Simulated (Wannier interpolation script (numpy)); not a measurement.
# MgRh under strain: spin Hall conductivity

MgRh (space group Pm3̄m, No. 221); a = 3.099 Å. The run is a PBE calculation with spin–orbit coupling in the unnamed code; Wannier functions (5 × 5 × 5 k-points) carry it to the 100 × 100 × 100 points of the sum, with Fermi occupations at 100 K. σ^z_xy is the flow along x of spin along z, driven by a field along y. Values are in (ħ/e) S/cm and double in the other common unit, ħ/2e. The other runs scale all edges of this cell.

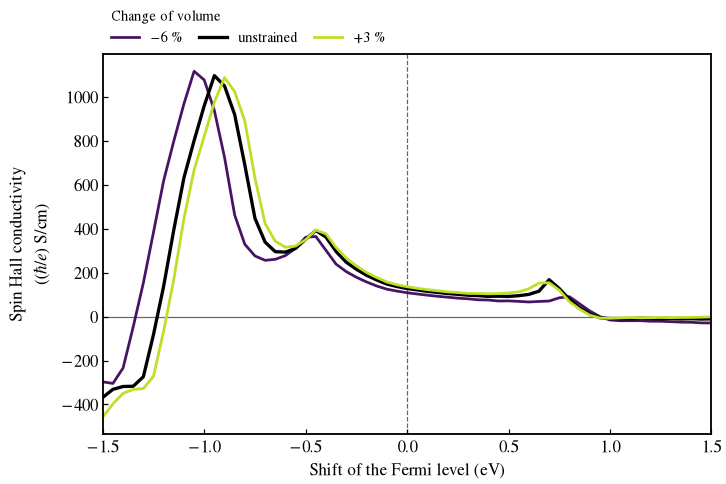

| change of volume | cell volume (Å³) | spin Hall conductivity σ^z_xy at the Fermi level ((ħ/e) S/cm) |
| --- | --- | --- |
| −6 % | 27.98 | 109 |
| unstrained | 29.77 | 128 |
| +3 % | 30.66 | 136 |

At the Fermi level the spin Hall conductivity σ^z_xy rises steadily from 109 to 136 (ħ/e) S/cm as the cell grows. Each curve has its own Fermi level as zero. The sums over the strained cells run over 100 × 100 × 100 or 105 × 105 × 105 points. What impurities add to the effect isn't part of this sum. Whether MgRh has this structure at room temperature isn't tested here.

What the underlying runs cost (Wannier interpolation script, PBE, spin-orbit, MgRh, 2 atoms, k-mesh 5×5×5, cutoff 420 eV), all on 4 threads of Intel Xeon Platinum 8488C (Sapphire Rapids), shared host:

| run | runs | wall time |
| --- | --- | --- |
| sums over meshes up to 100×100×100 | 2 | 55 to 65 s each |
| sums over meshes up to 105×105×105 | 1 | 71 s |

Each time is that of one step. Some steps read the files of earlier runs, which need not all be listed here.
